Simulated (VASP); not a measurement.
# FeSb: structure and properties in VASP, part 5 of 8

Wanted: the relaxed cell of FeSb and its properties. The start is a cell from a database of measured crystal structures.

VASP 6.6.1; PBEsol, DFT+U (Fe d 5 eV), spin-polarised from a ferromagnetic start; plane waves and PAW (Fe, Sb).

Still holding for the runs below: The magnetic state follows from one typed start and may not be the lowest. The k-mesh is coarse for a metal. A U on the itinerant d states of such a compound is hard to justify; it moves the bands at the Fermi level and favours large moments.

So far, moment of the cell, from the last line of the log (μB): step 2 (full relaxation (PBEsol + U)) 6.30; step 3 (k-mesh 7×7×5) 6.32. The relaxed cell has a = 4.236, c = 5.403 Å (conventional setting).

The database entry behind the starting cell differs from later determinations by our own check (0.1 to 0.3 % short, probably kX units), so it need not match the best structure at ambient conditions.

### Step 5. Band structure (PBEsol + U)

Levels along the symmetry lines show where the bands peak and cross; KPOINTS_OPT computes them in the converged potential.

Input file INCAR:

```
SYSTEM = FeSb
PREC = Accurate
ENCUT = 400
EDIFF = 1E-06
NELM = 100
ISMEAR = 0
SIGMA = 0.05
LREAL = .FALSE.
ALGO = Normal
GGA = PS
NBANDS = 29
ISPIN = 2
MAGMOM = 3.347 3.347 -0.129 -0.129
LDAU = .TRUE.
LDAUTYPE = 2
LDAUL = 2 -1
LDAUU = 5 0
LDAUJ = 0 0
LDAUPRINT = 1
LASPH = .TRUE.
LMAXMIX = 4
LORBIT = 11
LWAVE = .FALSE.
LCHARG = .FALSE.
KPAR = 4
```

Input file POSCAR:

```
FeSb
1.0
    4.2356207301      0.0000000000      0.0000000000
   -2.1178103651      3.6681551531      0.0000000000
    0.0000000000      0.0000000000      5.4033270623
Fe Sb
2 2
Direct
    0.0000000000      0.0000000000      0.0000000000
    0.0000000000      0.0000000000      0.5000000000
    0.3333333333      0.6666666667      0.2500000000
    0.6666666667      0.3333333333      0.7500000000
```

Input file KPOINTS:

```
Automatic mesh
0
Gamma
7 7 5
0 0 0
```

Input file KPOINTS_OPT:

```
Line mode
16
Line-mode
Reciprocal
  0.00000000   0.00000000   0.00000000 GAMMA
  0.50000000   0.00000000   0.00000000 M

  0.50000000   0.00000000   0.00000000 M
  0.33333333   0.33333333   0.00000000 K

  0.33333333   0.33333333   0.00000000 K
  0.00000000   0.00000000   0.00000000 GAMMA

  0.00000000   0.00000000   0.00000000 GAMMA
  0.00000000   0.00000000   0.50000000 A

  0.00000000   0.00000000   0.50000000 A
  0.50000000   0.00000000   0.50000000 L

  0.50000000   0.00000000   0.50000000 L
  0.33333333   0.33333333   0.50000000 H

  0.33333333   0.33333333   0.50000000 H
  0.00000000   0.00000000   0.50000000 A

  0.50000000   0.00000000   0.50000000 L
  0.50000000   0.00000000   0.00000000 M

  0.33333333   0.33333333   0.00000000 K
  0.33333333   0.33333333   0.50000000 H
```

The projector-augmented-wave data sets are Fe and Sb (PBE family, release 64).

The run is started by

```sh
$ mpirun -np 4 vasp_std
```

The program printed:

```text
[... set-up lines as in an earlier step ...]
 entering main loop
       N       E                     dE             d eps       ncg     rms          rms(c)
DAV:   1     0.139938661101E+03    0.13994E+03   -0.82840E+03  2784   0.676E+02
DAV:   2    -0.121121613628E+02   -0.15205E+03   -0.13987E+03  2864   0.181E+02
DAV:   3    -0.211997182455E+02   -0.90876E+01   -0.87723E+01  3408   0.561E+01
DAV:   4    -0.213762499845E+02   -0.17653E+00   -0.17619E+00  3283   0.758E+00
DAV:   5    -0.213811736165E+02   -0.49236E-02   -0.49234E-02  3422   0.135E+00    0.194E+01
DAV:   6    -0.215341964490E+02   -0.15302E+00   -0.25612E+01  3306   0.864E+01    0.289E+01
DAV:   7    -0.191472536225E+02    0.23869E+01   -0.93252E+00  3362   0.463E+01    0.714E+00
DAV:   8    -0.194733154059E+02   -0.32606E+00   -0.98320E-01  3924   0.595E+00    0.363E+00
DAV:   9    -0.197401250293E+02   -0.26681E+00   -0.67047E-01  4078   0.497E+00    0.222E+00
DAV:  10    -0.198732458468E+02   -0.13312E+00   -0.10366E-01  3490   0.304E+00    0.128E+00
DAV:  11    -0.199565449796E+02   -0.83299E-01   -0.12676E-01  3553   0.362E+00    0.634E-01
DAV:  12    -0.199696289220E+02   -0.13084E-01   -0.16373E-02  3660   0.116E+00    0.434E-01
DAV:  13    -0.199737142693E+02   -0.40853E-02   -0.41858E-03  3551   0.768E-01    0.155E-01
DAV:  14    -0.199741641040E+02   -0.44983E-03   -0.84789E-04  3953   0.240E-01    0.627E-02
DAV:  15    -0.199742446709E+02   -0.80567E-04   -0.10594E-04  4021   0.935E-02    0.337E-02
DAV:  16    -0.199742602385E+02   -0.15568E-04   -0.26955E-05  4108   0.599E-02    0.141E-02
DAV:  17    -0.199742677949E+02   -0.75564E-05   -0.95141E-06  3664   0.250E-02    0.726E-03
DAV:  18    -0.199742678812E+02   -0.86361E-07   -0.15420E-06  2134   0.133E-02
   1 F= -.19974268E+02 E0= -.19973424E+02  d E =-.168792E-02  mag=     6.3186
 Start KPOINTS_OPT (optional k-point list driver)
k-point batch [1-24\144]
       N       E                     dE             ncg
DAV:   1     0.534482108270E+04   -0.50847E+04     2800
DAV:   2     0.170722278035E+04   -0.36376E+04     2882
DAV:   3     0.147768332322E+04   -0.22954E+03     3433
DAV:   4     0.147361514204E+04   -0.40682E+01     3233
DAV:   5     0.147350693236E+04   -0.10821E+00     3431
DAV:   6     0.147350370830E+04   -0.32241E-02     3316
DAV:   7     0.147350355069E+04   -0.15761E-03     3521
DAV:   8     0.147350354541E+04   -0.52791E-05     2569
DAV:   9     0.147350354511E+04   -0.29970E-06     2003
[...]
k-point batch [121-144\144]
       N       E                     dE             ncg
DAV:   1     0.522021243863E+04   -0.11894E+05     2784
DAV:   2     0.164989915050E+04   -0.35703E+04     2910
DAV:   3     0.142614141126E+04   -0.22376E+03     3364
DAV:   4     0.142210042296E+04   -0.40410E+01     3305
DAV:   5     0.142199030873E+04   -0.11011E+00     3588
DAV:   6     0.142198754927E+04   -0.27595E-02     3376
DAV:   7     0.142198741374E+04   -0.13553E-03     3690
DAV:   8     0.142198740990E+04   -0.38425E-05     2582
DAV:   9     0.142198740967E+04   -0.22430E-06     2186
```

The job ended after 5.3 min (4 MPI ranks of AMD EPYC 7R43, shared host; peak memory 0.95 GiB).

From OUTCAR (step 5):

```text
   k-points           NKPTS =     24   k-points in BZ     NKDIM =     24   number of bands    NBANDS=     29

   NELECT =      26.0000    total number of electrons

atom =   1  type =  1  l = 2

 onsite density matrix

spin component  1

  0.9489  0.0000  0.0000  0.0023  0.0000
  0.0000  0.9475  0.0000 -0.0000  0.0023
  0.0000  0.0000  0.9337  0.0000  0.0000
  0.0023 -0.0000  0.0000  0.9475 -0.0000
  0.0000  0.0023  0.0000 -0.0000  0.9489

spin component  2

  0.1516 -0.0000  0.0000 -0.1029 -0.0000
 -0.0000  0.1151 -0.0000 -0.0000 -0.1029
  0.0000 -0.0000  0.9002 -0.0000  0.0000
 -0.1029 -0.0000 -0.0000  0.1151  0.0000
 -0.0000 -0.1029  0.0000  0.0000  0.1516

 occupancies and eigenvectors

  o =  0.0288  v =  0.0000  0.0000  0.0000  0.0000  0.0000 -0.5743 -0.3434  0.0000 -0.6851 -0.2878      0.0000  0.0000  0.0000  0.0000  0.0000  0.0000  0.0000  0.0000  0.0000  0.0000
  o =  0.0288  v =  0.0000  0.0000  0.0000  0.0000  0.0000 -0.2878  0.6851 -0.0000 -0.3434  0.5743      0.0000  0.0000  0.0000  0.0000  0.0000  0.0000  0.0000  0.0000  0.0000  0.0000
  o =  0.2379  v =  0.0000  0.0000  0.0000  0.0000  0.0000 -0.6852  0.2877  0.0000  0.5744 -0.3432      0.0000  0.0000  0.0000  0.0000  0.0000  0.0000  0.0000  0.0000  0.0000  0.0000
  o =  0.2379  v =  0.0000  0.0000  0.0000  0.0000  0.0000 -0.3432 -0.5744 -0.0000  0.2877  0.6852      0.0000  0.0000  0.0000  0.0000  0.0000  0.0000  0.0000  0.0000  0.0000  0.0000
  o =  0.9002  v =  0.0000  0.0000  0.0000  0.0000  0.0000  0.0000 -0.0000  1.0000 -0.0000  0.0000      0.0000  0.0000  0.0000  0.0000  0.0000  0.0000  0.0000  0.0000  0.0000  0.0000
  o =  0.9337  v =  0.0000 -0.0000 -1.0000 -0.0000  0.0000  0.0000  0.0000  0.0000  0.0000  0.0000      0.0000  0.0000  0.0000  0.0000  0.0000  0.0000  0.0000  0.0000  0.0000  0.0000
  o =  0.9458  v =  0.5292 -0.3609  0.0000 -0.7208  0.2650  0.0000  0.0000  0.0000  0.0000  0.0000      0.0000  0.0000  0.0000  0.0000  0.0000  0.0000  0.0000  0.0000  0.0000  0.0000
  o =  0.9458  v = -0.2650 -0.7208  0.0000  0.3609  0.5292  0.0000  0.0000  0.0000  0.0000  0.0000      0.0000  0.0000  0.0000  0.0000  0.0000  0.0000  0.0000  0.0000  0.0000  0.0000
  o =  0.9506  v =  0.7208  0.2650  0.0000  0.5292  0.3609  0.0000  0.0000  0.0000  0.0000  0.0000      0.0000  0.0000  0.0000  0.0000  0.0000  0.0000  0.0000  0.0000  0.0000  0.0000
  o =  0.9506  v =  0.3609 -0.5292 -0.0000  0.2650 -0.7208  0.0000  0.0000  0.0000  0.0000  0.0000      0.0000  0.0000  0.0000  0.0000  0.0000  0.0000  0.0000  0.0000  0.0000  0.0000

atom =   2  type =  1  l = 2

 onsite density matrix

spin component  1

  0.9489 -0.0000  0.0000 -0.0023  0.0000
 -0.0000  0.9475 -0.0000 -0.0000 -0.0023
  0.0000 -0.0000  0.9337 -0.0000  0.0000
 -0.0023 -0.0000 -0.0000  0.9475  0.0000
  0.0000 -0.0023  0.0000  0.0000  0.9489

spin component  2

  0.1516  0.0000  0.0000  0.1029 -0.0000
  0.0000  0.1151  0.0000 -0.0000  0.1029
  0.0000  0.0000  0.9002  0.0000  0.0000
  0.1029 -0.0000  0.0000  0.1151 -0.0000
 -0.0000  0.1029  0.0000 -0.0000  0.1516

 occupancies and eigenvectors

  o =  0.0288  v =  0.0000  0.0000  0.0000  0.0000  0.0000 -0.5744  0.3431  0.0000  0.6853 -0.2876      0.0000  0.0000  0.0000  0.0000  0.0000  0.0000  0.0000  0.0000  0.0000  0.0000
  o =  0.0288  v =  0.0000  0.0000  0.0000  0.0000  0.0000 -0.2876 -0.6853 -0.0000  0.3431  0.5744      0.0000  0.0000  0.0000  0.0000  0.0000  0.0000  0.0000  0.0000  0.0000  0.0000
  o =  0.2379  v =  0.0000  0.0000  0.0000  0.0000  0.0000 -0.6853 -0.2876  0.0000 -0.5744 -0.3431      0.0000  0.0000  0.0000  0.0000  0.0000  0.0000  0.0000  0.0000  0.0000  0.0000
  o =  0.2379  v =  0.0000  0.0000  0.0000  0.0000  0.0000 -0.3431  0.5744 -0.0000 -0.2876  0.6853      0.0000  0.0000  0.0000  0.0000  0.0000  0.0000  0.0000  0.0000  0.0000  0.0000
  o =  0.9002  v =  0.0000  0.0000  0.0000  0.0000  0.0000  0.0000  0.0000  1.0000  0.0000  0.0000      0.0000  0.0000  0.0000  0.0000  0.0000  0.0000  0.0000  0.0000  0.0000  0.0000
  o =  0.9337  v =  0.0000  0.0000 -1.0000  0.0000  0.0000  0.0000  0.0000  0.0000  0.0000  0.0000      0.0000  0.0000  0.0000  0.0000  0.0000  0.0000  0.0000  0.0000  0.0000  0.0000
  o =  0.9458  v =  0.5292  0.3609  0.0000  0.7207  0.2650  0.0000  0.0000  0.0000  0.0000  0.0000      0.0000  0.0000  0.0000  0.0000  0.0000  0.0000  0.0000  0.0000  0.0000  0.0000
  o =  0.9458  v = -0.2650  0.7207  0.0000 -0.3609  0.5292  0.0000  0.0000  0.0000  0.0000  0.0000      0.0000  0.0000  0.0000  0.0000  0.0000  0.0000  0.0000  0.0000  0.0000  0.0000
  o =  0.9506  v = -0.7207  0.2650 -0.0000  0.5292 -0.3609  0.0000  0.0000  0.0000  0.0000  0.0000      0.0000  0.0000  0.0000  0.0000  0.0000  0.0000  0.0000  0.0000  0.0000  0.0000
  o =  0.9506  v = -0.3609 -0.5292  0.0000  0.2650  0.7207  0.0000  0.0000  0.0000  0.0000  0.0000      0.0000  0.0000  0.0000  0.0000  0.0000  0.0000  0.0000  0.0000  0.0000  0.0000

 E-fermi :   6.8043

 spin component 1
 k-point     1 :       0.0000    0.0000    0.0000
  band No.  band energies     occupation
    ...
      9       0.9331      1.00000
     10       1.3455      1.00000
     11       1.7763      1.00000
     12       1.7763      1.00000
     13       4.5136      1.00000
     14       6.8656      0.04154
     15       6.8656      0.04154
     16       7.5226      0.00000
     17       7.5226      0.00000
     18       9.2091      0.00000
    ...

 k-point     2 :       0.1429    0.0000    0.0000
  band No.  band energies     occupation
    ...
     11       1.7657      1.00000
     12       1.7762      1.00000
     13       4.4828      1.00000
     14       5.0319      1.00000
     15       5.8612      1.00000
     16       6.9766      0.00000
     17       8.4069      0.00000
     18       9.4359      0.00000
     19      10.4312      0.00000
     20      11.0839      0.00000
    ...

  Total        0.0088361      0.0088361      0.0070644     -0.0000000      0.0000000      0.0000000
  in kB        0.1686341      0.1686341      0.1348223     -0.0000000      0.0000000      0.0000000
  external PRESSURE =       0.1573635 kB  Pullay stress =       0.0000000 kB

 POSITION                                       TOTAL-FORCE (eV/Angst)
 -----------------------------------------------------------------------------------
      0.00000      0.00000      0.00000        -0.000000      0.000000     -0.000000
      0.00000      0.00000      2.70166        -0.000000      0.000000     -0.000000
     -0.00000      2.44544      1.35083        -0.000000      0.000000      0.000000
      2.11781      1.22272      4.05250         0.000000     -0.000000     -0.000000
 -----------------------------------------------------------------------------------
    total drift:                               -0.000000      0.000000      0.000000

  FREE ENERGIE OF THE ION-ELECTRON SYSTEM (eV)
  ---------------------------------------------------
  free  energy   TOTEN  =       -19.9742678812 eV

  energy  without entropy=      -19.9725799605  energy(sigma->0) =      -19.97342392

[... 10 parts as in an earlier step ...]

[... 12 further parts left out ...]
```

Spin-orbit coupling is off here; with elements this heavy it splits and shifts levels by tenths of an eV or more.

Numbers from this step:

```
bands    : 29
pressure : 0.01574 GPa
```

Spin up. The electronic bands at the labelled points (eV, zero at the Fermi level; # counts the bands kept):

```
    point    #12    #13    #14    #15    #16    #17   #18   #19
        Γ  -2.29   0.06   0.06   0.72   0.72   2.40  3.13  3.22
        M  -3.20  -2.79  -2.71  -2.69  -0.26   2.33  2.41  4.39
        K  -3.87  -1.83  -1.44  -1.44  -1.04  -1.04  1.89  5.76
        Γ  -2.29   0.06   0.06   0.72   0.72   2.40  3.13  3.22
        A  -0.64  -0.64   0.72   0.72   0.72   0.72  3.91  3.91
        L  -4.56  -4.56  -0.85  -0.85   0.29   0.29  4.25  4.25
        H  -4.36  -4.36  -3.73  -3.73   2.85   2.85  5.97  5.97
        A  -0.64  -0.64   0.72   0.72   0.72   0.72  3.91  3.91
jump to L  -4.56  -4.56  -0.85  -0.85   0.29   0.29  4.25  4.25
        M  -3.20  -2.79  -2.71  -2.69  -0.26   2.33  2.41  4.39
jump to K  -3.87  -1.83  -1.44  -1.44  -1.04  -1.04  1.89  5.76
        H  -4.36  -4.36  -3.73  -3.73   2.85   2.85  5.97  5.97
```

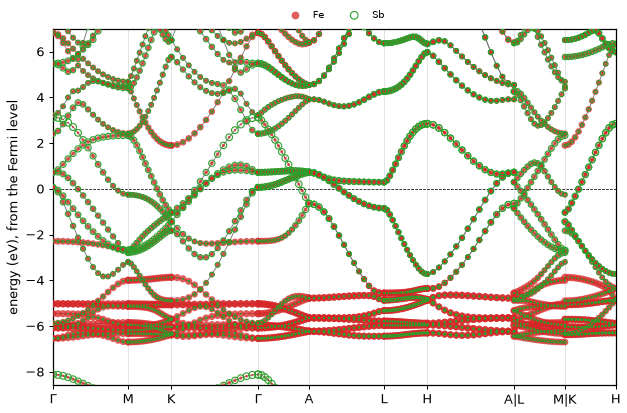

Electronic bands along the path; dots are coloured as in the legend, and their area grows with the weight.

Spin down. Electronic bands along the path, in eV, zero at the Fermi level; # counts the bands kept:

| point | #6 | #7 | #8 | #9 | #10 | #11 | #12 | #13 |
| --- | --- | --- | --- | --- | --- | --- | --- | --- |
| Γ | -0.34 | 0.15 | 0.15 | 0.56 | 0.56 | 0.99 | 0.99 | 2.54 |
| M | -2.66 | -2.65 | -1.54 | -0.79 | 0.16 | 0.92 | 1.28 | 1.82 |
| K | -2.14 | -2.14 | -1.80 | -1.72 | 0.91 | 0.91 | 1.42 | 1.42 |
| Γ | -0.34 | 0.15 | 0.15 | 0.56 | 0.56 | 0.99 | 0.99 | 2.54 |
| A | -1.63 | -1.63 | -0.41 | -0.41 | 1.49 | 1.49 | 1.49 | 1.49 |
| L | -2.04 | -2.04 | -0.93 | -0.93 | 1.05 | 1.05 | 1.72 | 1.72 |
| H | -2.45 | -2.45 | -0.72 | -0.72 | 1.09 | 1.09 | 1.99 | 1.99 |
| A | -1.63 | -1.63 | -0.41 | -0.41 | 1.49 | 1.49 | 1.49 | 1.49 |
| jump to L | -2.04 | -2.04 | -0.93 | -0.93 | 1.05 | 1.05 | 1.72 | 1.72 |
| M | -2.66 | -2.65 | -1.54 | -0.79 | 0.16 | 0.92 | 1.28 | 1.82 |
| jump to K | -2.14 | -2.14 | -1.80 | -1.72 | 0.91 | 0.91 | 1.42 | 1.42 |
| H | -2.45 | -2.45 | -0.72 | -0.72 | 1.09 | 1.09 | 1.99 | 1.99 |

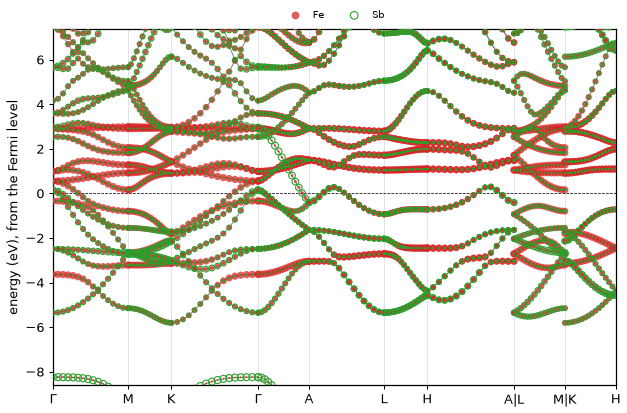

Electronic bands along the path; dots are coloured as in the legend, and their area grows with the weight.

There is no gap at this level.

(Continued in part 6 of 8.)

[Lines on the potential files, build, host, timing and source positions are cut from VASP's logs without a mark.]

[Logs are printed without paths, hosts, clocks, repeated set-up lines and the standing remarks that a program may print on its own settings, such as how far it seeks lower states.]

[Hosts, paths, dates, database ids (printed as entryN), source tags and the programs' standing remarks are cut or masked in the printed files.]

[A measured line is paired with the nearest computed mode of its activity, which favours agreement.]

[In band tables of VASP the shares of atoms and orbitals are scaled to a sum of 1 inside the atoms' spheres.]
